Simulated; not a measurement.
Geometry relaxation of Si6N (part 1 of 2)

- system: Si6N (slab, 7 atoms in the cell)
- method: DFT LDA, scalar-relativistic, plane waves, PAW, spin-polarised

The structure derives from a Materials Project entry. The input holds or restrains some coordinates. Forces given for the steps count only the free coordinates.

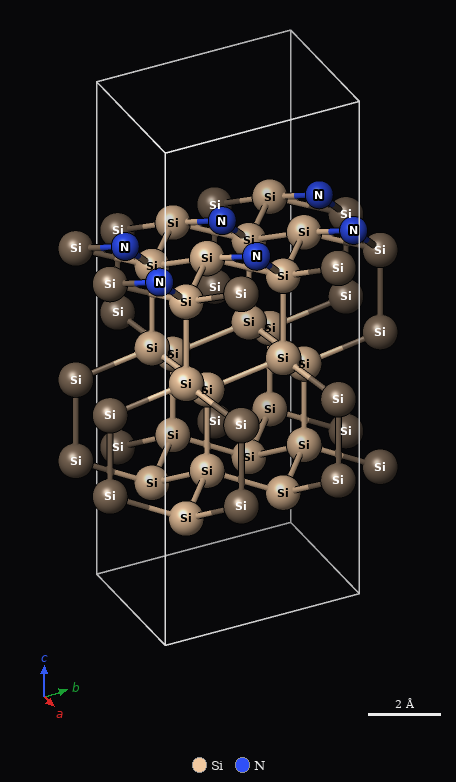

The structure as given in the input (ball-and-stick view of the 2 × 2 repeat of the cell, with the vacuum cut short, seen slightly off an axis; neighbours outside the cell are drawn fainter). An atom can appear more than once, as a periodic image.

**Results in brief**

| quantity | value |
| --- | --- |
| outcome | converged under the restraints of the input |
| electrons treated | 29 |
| free energy | −4021.5243 eV |
| work function, top face | 4.69 eV |
| work function, bottom face | 5.01 eV |
| Fermi energy | 0.179 eV |
| gap on the k-point mesh | none (metallic) |
| net moment of the cell | 0.85 μB |
| integrated absolute moment | 0.86 μB |
| final volume | 281.07 Å³ |
| work function (upper face) | 4.69 eV |
| largest force (length of the vector) at the end, held atoms and coordinates included | 2.206 eV/Å |
| hardware | 1 thread of AMD EPYC (Zen 5), 32 GiB of memory available, shared host |
| wall time | 2 min |
| peak memory | 0.8 GiB |

**Input file**
```yaml
crystal:
  lattice:
    - [3.8019755009, 0.0, 0.0]
    - [-1.9009877505, 3.2926073684, 0.0]
    - [0.0, 0.0, 22.4526205295]
  atoms:
    - { symbol: Si, position: [0.6666666667, 0.3333333333, 0.1781529241] }
    - { symbol: Si, position: [0.3333333333, 0.6666666667, 0.2134649663] }
    - { symbol: Si, position: [0.3333333333, 0.6666666667, 0.3182060687] }
    - { symbol: Si, position: [0.6666666667, 0.3333333333, 0.3520754813] }
    - { symbol: Si, position: [0.6666666667, 0.3333333333, 0.4580755784] }
    - { symbol: Si, position: [0.3333333333, 0.6666666667, 0.4878103433] }
    - { symbol: "N", position: [0.8333333333, 1.0, 0.502128443], spin: 3.0 }
basis:
  ecutwfc: 420
kpoints:
  mp_grid: { grid: [9, 9, 1] }
hamiltonian:
  xc: lda
scf:
  occupations: { method: gaussian, width: 0.05 }
output:
  forces: true
  eigenvalues: true
  populations: true
magnetization:
  spin_polarized: true
relax:
  adjacent_minimum: "off"
  f_tol: 0.025
  max_steps: 16
  constraints: [{ sites: [0, 1, 2, 3, 4, 5] }, { sites: [6], fix: xy }]
efield:
  axis: 3
  dipole_correction: true
  ramp_width: 0.04
```

Launched with:
```bash
dft run input.yaml --threads 1 --pin off --max-ram 3072MiB --backend cpu --events-out ev --progress --plain --runs-dir out
```

**The program's output**
```
Engine: dft, x86_64-unknown-linux-gnu
Pseudopotentials: kind: paw
Pseudopotential: Si, paw, valence charge 4, recommended cutoff 420 eV (normal), Si.paw
Pseudopotential: N, paw, valence charge 5, recommended cutoff 420 eV (normal), N.paw
Functional definition: SPW92
  exchange = slater_x
  correlation = pw_c
Crystal: 7 atoms, lattice volume = 281.071 Å³
Basis set: ecut = 420 eV, 5475 PW (Γ)
Bands: 23, of which v1, the nominal top of the filled ones, is band 15 counted from 1 (14 counted from 0)
Symmetry: 1 space group operations
k-points: 41 of 81 (time reversal used)
Non-local potential: Si, projectors of the file, l = 0: 2, l = 1: 2, l = 2: 2
Non-local potential: N, projectors of the file, l = 0: 2, l = 1: 2, l = 2: 1
PAW form: soft (Blöchl's): semilocal exchange-correlation on the pseudo side does not see the compensation charge
PAW frozen core: Si, regenerated for the run's functional, and the local potential with it (the file was generated under x = pbe(κ = 0.804, μ = 0.2195149727645171), c = pbe(β = 0.06672455060314922))
PAW frozen core: N, regenerated for the run's functional, and the local potential with it (the file was generated under x = pbe(κ = 0.804, μ = 0.2195149727645171), c = pbe(β = 0.06672455060314922))
PAW one-centre angular grid: Si, 110 points (default); XC on 64 Gauss nodes
PAW one-centre angular grid: N, 110 points (default); XC on 64 Gauss nodes
Initial density: superposition of atomic densities (neutral atoms: chi_scale 0, normalization atom)
Starting moments: Σ|m| = 3 μB on 1 of 7 sites
Initial wavefunctions: pseudopotential atomic-orbital guess
Functional: x = slater, c = lda
SCF iter   1: F=—  HF=-4021.494530 eV  |F-HF|=—  |Δ(HF+E_count)|=         —  Δρ=5.14e-2 (↑2.14e-2 ↓5.14e-2)  dr2=1.32e1  dr2_m=2.56e0  M=0.903 μB ∫|m|=1.150 μB  β_m=0.30  ethr=3.10e-3  p=0.000 e·Å  D=4.19e-9 V/Å  ΔV_dip=-0.00 eV  dr2_dipole=2.85e0  V_vac-E_F(+/−)=6.67/6.67 eV  ⟨swp⟩=10.6  Hψ=14531  notcnv=0  defer=1
efield: sawtooth ramp at fractional position 0.8201 (placed from the atoms, in the widest stretch of the axis that holds none; the zero of the levels goes with the place), width 0.0400; the density the first Hamiltonian is built on has a dipole p = 0.000 e·Å; the dipole correction subtracts the counter field D = 4.19e-9 V/Å, which shifts the + side's vacuum level by -0.00 eV against the − side's; the planar-averaged density in the ramp window peaks in size at 8.7e-8 e/Å³
preconditioner: auto → none  [insulator: Δε(μ)=0.052 eV  Ē_g=8.420 eV  σ=0.050 eV  W_gap=0.52  n_scr=12 (ndim 8)  ℏωp=11.6 eV  f_vac=0.489  D(μ)=2.58/eV (n_scr^D=8)  ε∞_Penn≈2.9]
SCF iter   2: F=—  HF=-4051.518299 eV  |F-HF|=—  |Δ(HF+E_count)|=    3.00e1  Δρ=8.10e-2 (↑8.10e-2 ↓4.05e-2)  dr2=1.17e3  dr2_m=1.87e0  M=0.746 μB ∫|m|=0.888 μB  β_m=0.30  ethr=3.10e-3  p=-0.893 e·Å  D=-5.75e-1 V/Å  ΔV_dip=12.90 eV  dr2_dipole=7.58e2  V_vac-E_F(+/−)=11.71/-1.20 eV  ⟨swp⟩=12.4  Hψ=11423  notcnv=0  defer=264  κ⁻¹=1.0e0(r=1)
preconditioner: auto → LDOS  [metal: Δε(μ)=0.030 eV  Ē_g=8.273 eV  σ=0.050 eV  W_gap=0.33  n_scr=12 (ndim 8)  ℏωp=11.9 eV  f_vac=0.497  D(μ)=3.20/eV (n_scr^D=10)]
spin=Collinear: LDOS preconditioning applied to the charge; magnetization (m = ρ↑ − ρ↓) channel mixes plain (no charge-response kernel on spin).
SCF iter   3: F=—  HF=-4021.542972 eV  |F-HF|=—  |Δ(HF+E_count)|=    3.00e1  Δρ=3.05e-2 (↑1.48e-2 ↓3.05e-2)  dr2=3.12e0  dr2_m=9.90e-1  M=0.444 μB ∫|m|=0.720 μB  β_m=0.30  ethr=3.10e-3  p=0.040 e·Å  D=2.58e-2 V/Å  ΔV_dip=-0.58 eV  dr2_dipole=7.26e-3  V_vac-E_F(+/−)=5.78/6.37 eV  ⟨swp⟩=7.3  Hψ=9541  notcnv=0  defer=232  κ⁻¹=1.5e-4(r=2)
SCF iter   4: F=—  HF=-4021.201978 eV  |F-HF|=—  |Δ(HF+E_count)|=   3.41e-1  Δρ=1.76e-2 (↑1.38e-2 ↓1.76e-2)  dr2=4.95e-1  dr2_m=5.80e-1  M=0.384 μB ∫|m|=0.602 μB  β_m=0.30  ethr=3.10e-3  p=0.086 e·Å  D=5.55e-2 V/Å  ΔV_dip=-1.25 eV  dr2_dipole=3.66e-2  V_vac-E_F(+/−)=4.70/5.95 eV  ⟨swp⟩=3.7  Hψ=4377  notcnv=0  defer=224  κ⁻¹=7.9e-5(r=3)
SCF iter   5: F=—  HF=-4021.278578 eV  |F-HF|=—  |Δ(HF+E_count)|=   7.66e-2  Δρ=1.23e-2 (↑1.16e-2 ↓1.23e-2)  dr2=1.45e-1  dr2_m=3.53e-1  M=0.348 μB ∫|m|=0.531 μB  β_m=0.30  ethr=1.71e-3  p=0.077 e·Å  D=4.94e-2 V/Å  ΔV_dip=-1.11 eV  dr2_dipole=7.18e-5  V_vac-E_F(+/−)=4.64/5.75 eV  ⟨swp⟩=2.0  Hψ=2195  notcnv=0  defer=223  κ⁻¹=1.1e-5(r=4)
SCF iter   6: F=—  HF=-4021.351762 eV  |F-HF|=—  |Δ(HF+E_count)|=   7.32e-2  Δρ=9.43e-3 (↑9.43e-3 ↓9.15e-3)  dr2=3.48e-2  dr2_m=2.19e-1  M=0.320 μB ∫|m|=0.473 μB  β_m=0.30  ethr=5.01e-4  p=0.065 e·Å  D=4.20e-2 V/Å  ΔV_dip=-0.94 eV  dr2_dipole=2.62e-4  V_vac-E_F(+/−)=4.58/5.53 eV  ⟨swp⟩=4.0  Hψ=3245  notcnv=0  defer=224  κ⁻¹=7.9e-7(r=5)
SCF iter   7: F=—  HF=-4021.406317 eV  |F-HF|=—  |Δ(HF+E_count)|=   5.46e-2  Δρ=7.64e-3 (↑7.03e-3 ↓7.64e-3)  dr2=7.05e-3  dr2_m=1.38e-1  M=0.302 μB ∫|m|=0.427 μB  β_m=0.52  ethr=1.20e-4  p=0.052 e·Å  D=3.35e-2 V/Å  ΔV_dip=-0.75 eV  dr2_dipole=2.33e-3  V_vac-E_F(+/−)=4.56/5.31 eV  ⟨swp⟩=2.9  Hψ=3215  notcnv=0  defer=221
Mixer restart at iter 7: flushing history
spin-set hold released at iteration 7 (site moments contracting): the magnetisation degrees of freedom join the quasi-Newton model from the next iteration; the mixer history was flushed
SCF iter   8: F=—  HF=-4021.462127 eV  |F-HF|=—  |Δ(HF+E_count)|=   5.58e-2  Δρ=4.99e-3 (↑4.46e-3 ↓4.99e-3)  dr2=5.47e-3  dr2_m=5.72e-2  M=0.280 μB ∫|m|=0.371 μB  β_m=0.59  ethr=2.43e-5  p=0.049 e·Å  D=3.16e-2 V/Å  ΔV_dip=-0.71 eV  dr2_dipole=2.40e-3  V_vac-E_F(+/−)=4.56/5.27 eV  ⟨swp⟩=2.0  Hψ=3211  notcnv=0  defer=221
density mixer auto → msr1: a metal under ldos (density of states about μ 0.81 of a free-electron gas's, 12 screened modes)
SCF iter   9: F=—  HF=-4021.504439 eV  |F-HF|=—  |Δ(HF+E_count)|=   4.23e-2  Δρ=5.53e-4 (↑5.53e-4 ↓4.55e-4)  dr2=9.58e-4  dr2_m=6.20e-4  M=0.234 μB ∫|m|=0.255 μB  β_m=0.80  ethr=1.89e-5  p=0.040 e·Å  D=2.58e-2 V/Å  ΔV_dip=-0.58 eV  dr2_dipole=4.78e-4  V_vac-E_F(+/−)=4.56/5.14 eV  ⟨swp⟩=3.5  Hψ=4584  notcnv=0  defer=219
SCF iter  10: F=—  HF=-4021.507757 eV  |F-HF|=—  |Δ(HF+E_count)|=   3.32e-3  Δρ=2.80e-4 (↑2.80e-4 ↓2.26e-4)  dr2=3.28e-4  dr2_m=1.43e-4  M=0.268 μB ∫|m|=0.274 μB  β_m=0.86  ethr=3.30e-6  p=0.034 e·Å  D=2.16e-2 V/Å  ΔV_dip=-0.48 eV  dr2_dipole=5.43e-5  V_vac-E_F(+/−)=4.58/5.06 eV  ⟨swp⟩=2.0  Hψ=3367  notcnv=0  defer=219
SCF iter  11: F=—  HF=-4021.508217 eV  |F-HF|=—  |Δ(HF+E_count)|=   4.60e-4  Δρ=2.74e-4 (↑2.71e-4 ↓2.74e-4)  dr2=2.83e-4  dr2_m=1.87e-4  M=0.312 μB ∫|m|=0.317 μB  β_m=0.93  ethr=1.13e-6  p=0.032 e·Å  D=2.08e-2 V/Å  ΔV_dip=-0.47 eV  dr2_dipole=2.16e-4  V_vac-E_F(+/−)=4.57/5.04 eV  ⟨swp⟩=2.5  Hψ=2935  notcnv=0  defer=219
SCF iter  12: F=—  HF=-4021.508752 eV  |F-HF|=—  |Δ(HF+E_count)|=   5.35e-4  Δρ=3.42e-4 (↑3.18e-4 ↓3.42e-4)  dr2=5.07e-4  dr2_m=2.73e-4  M=0.356 μB ∫|m|=0.360 μB  β_m=0.97  ethr=9.76e-7  p=0.031 e·Å  D=2.01e-2 V/Å  ΔV_dip=-0.45 eV  dr2_dipole=2.96e-4  V_vac-E_F(+/−)=4.57/5.02 eV  ⟨swp⟩=2.9  Hψ=2706  notcnv=0  defer=219
SCF iter  13: F=-4021.507948 eV  HF=-4021.513039 eV  |F-HF|=5.09e-3  |Δ(HF+E_count)|=   4.29e-3  Δρ=6.82e-4 (↑5.25e-4 ↓6.82e-4)  dr2=4.74e-3  dr2_m=8.72e-4  M=0.576 μB ∫|m|=0.580 μB  β_m=0.72  ethr=9.76e-7  p=0.029 e·Å  D=1.84e-2 V/Å  ΔV_dip=-0.41 eV  dr2_dipole=2.31e-3  V_vac-E_F(+/−)=4.57/4.98 eV  ⟨swp⟩=3.6  Hψ=3792  notcnv=0  defer=219  recentre
SCF iter  14: F=-4021.504222 eV  HF=-4021.514691 eV  |F-HF|=1.05e-2  |Δ(HF+E_count)|=   1.65e-3  Δρ=7.62e-4 (↑5.76e-4 ↓7.62e-4)  dr2=8.98e-3  dr2_m=9.80e-4  M=0.629 μB ∫|m|=0.633 μB  β_m=0.42  ethr=9.76e-7  p=0.026 e·Å  D=1.69e-2 V/Å  ΔV_dip=-0.38 eV  dr2_dipole=4.00e-3  V_vac-E_F(+/−)=4.56/4.94 eV  ⟨swp⟩=2.2  Hψ=2811  notcnv=0  defer=219
SCF iter  15: F=-4021.509579 eV  HF=-4021.520318 eV  |F-HF|=1.07e-2  |Δ(HF+E_count)|=   5.63e-3  Δρ=4.76e-4 (↑4.20e-4 ↓4.76e-4)  dr2=8.08e-3  dr2_m=2.41e-4  M=0.782 μB ∫|m|=0.787 μB  β_m=0.71  ethr=9.76e-7  p=0.029 e·Å  D=1.86e-2 V/Å  ΔV_dip=-0.42 eV  dr2_dipole=3.71e-3  V_vac-E_F(+/−)=4.57/4.98 eV  ⟨swp⟩=3.4  Hψ=3890  notcnv=0  defer=219
SCF iter  16: F=-4021.515444 eV  HF=-4021.518492 eV  |F-HF|=3.05e-3  |Δ(HF+E_count)|=   1.83e-3  Δρ=5.75e-4 (↑5.75e-4 ↓4.61e-4)  dr2=2.82e-3  dr2_m=6.54e-4  M=0.868 μB ∫|m|=0.875 μB  β_m=0.62  ethr=9.76e-7  p=0.032 e·Å  D=2.07e-2 V/Å  ΔV_dip=-0.46 eV  dr2_dipole=1.56e-3  V_vac-E_F(+/−)=4.56/5.03 eV  ⟨swp⟩=3.4  Hψ=4234  notcnv=0  defer=219
SCF iter  17: F=-4021.512905 eV  HF=-4021.512888 eV  |F-HF|=1.77e-5  |Δ(HF+E_count)|=   5.60e-3  Δρ=5.97e-4 (↑5.43e-4 ↓5.97e-4)  dr2=1.07e-3  dr2_m=8.18e-4  M=0.575 μB ∫|m|=0.578 μB  β_m=0.85  ethr=9.76e-7  p=0.031 e·Å  D=2.03e-2 V/Å  ΔV_dip=-0.45 eV  dr2_dipole=5.99e-4  V_vac-E_F(+/−)=4.57/5.03 eV  ⟨swp⟩=4.6  Hψ=5400  notcnv=0  defer=219  recentre
SCF iter  18: F=-4021.519273 eV  HF=-4021.519313 eV  |F-HF|=4.06e-5  |Δ(HF+E_count)|=   6.43e-3  Δρ=3.49e-4 (↑3.44e-4 ↓3.49e-4)  dr2=4.07e-4  dr2_m=2.99e-4  M=0.764 μB ∫|m|=0.768 μB  β_m=0.93  ethr=9.76e-7  p=0.034 e·Å  D=2.16e-2 V/Å  ΔV_dip=-0.48 eV  dr2_dipole=2.87e-4  V_vac-E_F(+/−)=4.57/5.06 eV  ⟨swp⟩=3.3  Hψ=4187  notcnv=0  defer=219
SCF iter  19: F=-4021.520241 eV  HF=-4021.520030 eV  |F-HF|=2.11e-4  |Δ(HF+E_count)|=   7.17e-4  Δρ=2.58e-4 (↑2.28e-4 ↓2.58e-4)  dr2=1.27e-4  dr2_m=1.44e-4  M=0.846 μB ∫|m|=0.853 μB  β_m=0.90  ethr=9.76e-7  p=0.033 e·Å  D=2.10e-2 V/Å  ΔV_dip=-0.47 eV  dr2_dipole=4.16e-7  V_vac-E_F(+/−)=4.57/5.05 eV  ⟨swp⟩=3.5  Hψ=3984  notcnv=0  defer=219
SCF iter  20: F=-4021.520442 eV  HF=-4021.520497 eV  |F-HF|=5.52e-5  |Δ(HF+E_count)|=   4.67e-4  Δρ=5.05e-5 (↑5.05e-5 ↓3.40e-5)  dr2=4.92e-5  dr2_m=1.81e-6  M=0.816 μB ∫|m|=0.822 μB  β_m=0.77  ethr=4.37e-7  p=0.031 e·Å  D=1.97e-2 V/Å  ΔV_dip=-0.44 eV  dr2_dipole=1.63e-5  V_vac-E_F(+/−)=4.58/5.02 eV  ⟨swp⟩=3.3  Hψ=3437  notcnv=0  defer=219
SCF iter  21: F=-4021.520463 eV  HF=-4021.520477 eV  |F-HF|=1.49e-5  |Δ(HF+E_count)|=   1.94e-5  Δρ=5.76e-5 (↑5.76e-5 ↓4.66e-5)  dr2=1.87e-5  dr2_m=6.38e-6  M=0.814 μB ∫|m|=0.819 μB  β_m=0.89  ethr=1.70e-7  p=0.030 e·Å  D=1.95e-2 V/Å  ΔV_dip=-0.44 eV  dr2_dipole=9.32e-6  V_vac-E_F(+/−)=4.58/5.01 eV  ⟨swp⟩=2.3  Hψ=2323  notcnv=0  defer=219
SCF iter  22: F=-4021.520493 eV  HF=-4021.520498 eV  |F-HF|=4.75e-6  |Δ(HF+E_count)|=   2.06e-5  Δρ=1.50e-5 (↑1.50e-5 ↓1.28e-5)  dr2=3.61e-6  dr2_m=4.06e-7  M=0.819 μB ∫|m|=0.825 μB  β_m=0.94  ethr=5.39e-8  p=0.030 e·Å  D=1.94e-2 V/Å  ΔV_dip=-0.44 eV  dr2_dipole=2.04e-6  V_vac-E_F(+/−)=4.58/5.01 eV  ⟨swp⟩=17.4  Hψ=14076  notcnv=0
iter 23 did not close the SCF: its close was put off for an unfilled level that stood over its bar (scf_convergence_deferred on its scf_iter line)
SCF iter  23: F=-4021.520499 eV  HF=-4021.520499 eV  |F-HF|=7.04e-8  |Δ(HF+E_count)|=   1.09e-6  Δρ=3.13e-6 (↑2.40e-6 ↓3.13e-6)  dr2=8.33e-8  dr2_m=1.33e-8  M=0.820 μB ∫|m|=0.826 μB  β_m=0.92  ethr=1.24e-8  p=0.030 e·Å  D=1.95e-2 V/Å  ΔV_dip=-0.44 eV  dr2_dipole=2.72e-8  V_vac-E_F(+/−)=4.58/5.01 eV  ⟨swp⟩=5.5  Hψ=6864  notcnv=0
iter 24 did not close the SCF: its close was put off for an unfilled level that stood over its bar (scf_convergence_deferred on its scf_iter line)
SCF iter  24: F=-4021.520499 eV  HF=-4021.520499 eV  |F-HF|=2.25e-8  |Δ(HF+E_count)|=   2.64e-8  Δρ=2.76e-6 (↑2.76e-6 ↓2.26e-6)  dr2=9.44e-9  dr2_m=1.51e-8  M=0.820 μB ∫|m|=0.826 μB  β_m=0.88  ethr=2.87e-10  p=0.030 e·Å  D=1.95e-2 V/Å  ΔV_dip=-0.44 eV  dr2_dipole=1.71e-9  V_vac-E_F(+/−)=4.58/5.01 eV  ⟨swp⟩=1.4  Hψ=5315  notcnv=0
SCF iter  25: F=-4021.520499 eV  HF=-4021.520499 eV  |F-HF|=8.44e-10  |Δ(HF+E_count)|=   5.35e-8  Δρ=4.06e-7 (↑4.06e-7 ↓2.67e-7)  dr2=1.13e-9  dr2_m=2.27e-10  M=0.820 μB ∫|m|=0.826 μB  ethr=3.25e-11  p=0.030 e·Å  D=1.95e-2 V/Å  ΔV_dip=-0.44 eV  dr2_dipole=3.55e-10  V_vac-E_F(+/−)=4.58/5.01 eV  ⟨swp⟩=1.0  Hψ=5742  notcnv=0
at 4 of the mixer's solves, the last at iteration 15, it left a direction of its history that read negative out of its fit and stepped the other way along it
SCF 1 converged in 25 iterations: F = -4021.520499 eV  dr2 = 1.13e-9
  greatest PAW one-centre occupation: 0.827 electrons in one spin orbital (limit 2), on the N atom at site 6 (counted from 0), in its partial waves of l = 0
relax step   1: F+E_penalty+E_count = -4021.52049917 eV  Δ(F+E_penalty+E_count) = +0.000e0 eV  max|allowed force component| = 2.120e-1 eV/Å  Δτ_max = 0.0000 Å  (25 SCF iters, dr2 threshold 1.56e-5 eV, accepted)
Initial density: handed on by an earlier stage of this run
Starting moments: Σ|m| = 3 μB on 1 of 7 sites; this step starts from the density that it was given
Initial wavefunctions: those handed on with the density
iter 1 solved again at ethr=5.68e-6 eV; its pass at ethr=3.10e-3 eV (dr2=1.65e-3 eV) is discarded
```
